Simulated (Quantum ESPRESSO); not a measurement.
# The crystal structure of SrHfO₃

SrHfO₃, tetragonal, space group P4mm (No. 99); a = 4.095 Å and c = 4.118 Å. Cell and atoms were relaxed with PBEsol in Quantum ESPRESSO.

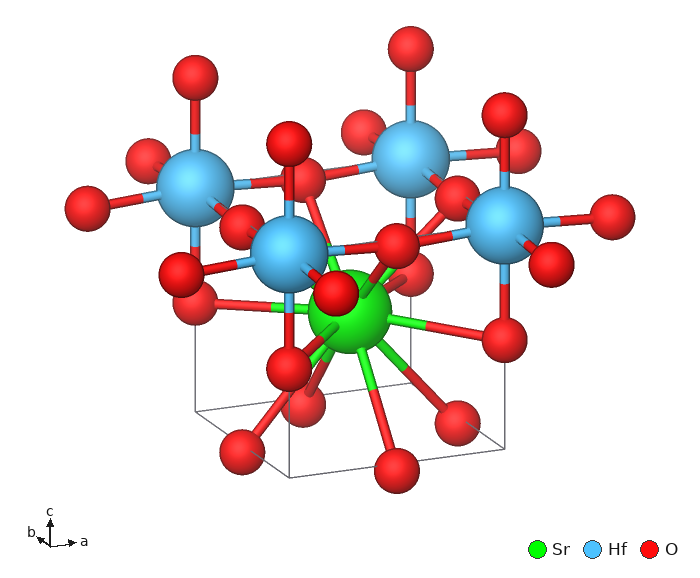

Atoms beyond the cell are drawn where they complete the neighbours of those inside.

Each Sr has twelve O neighbours, eight at 2.73–2.90 Å and four at 3.09 Å, at the corners of a distorted cuboctahedron. Around each Hf lie six O, at the corners of an octahedron, 2.02–2.10 Å away. The SrO₁₂ cuboctahedra share faces and corners with one another. The HfO₆ octahedra share corners with one another. Each O is bound to two Hf and four Sr. Taken together, the bonds run through the whole crystal in three dimensions.

The conventional cell holds 1 formula unit in 69.1 Å³, which makes a density of 7.55 g/cm³. Whether SrHfO₃ takes this structure at room conditions isn't tested here.

The run (Quantum ESPRESSO's pw.x, cell relaxation, PBEsol, SrHfO3, 5 atoms, k-mesh 6×6×6, cutoff 45 Ry) took 4.1 min on 4 MPI ranks of Arm Neoverse V1, shared host.

[This study's Quantum ESPRESSO runs used version 7.5.]
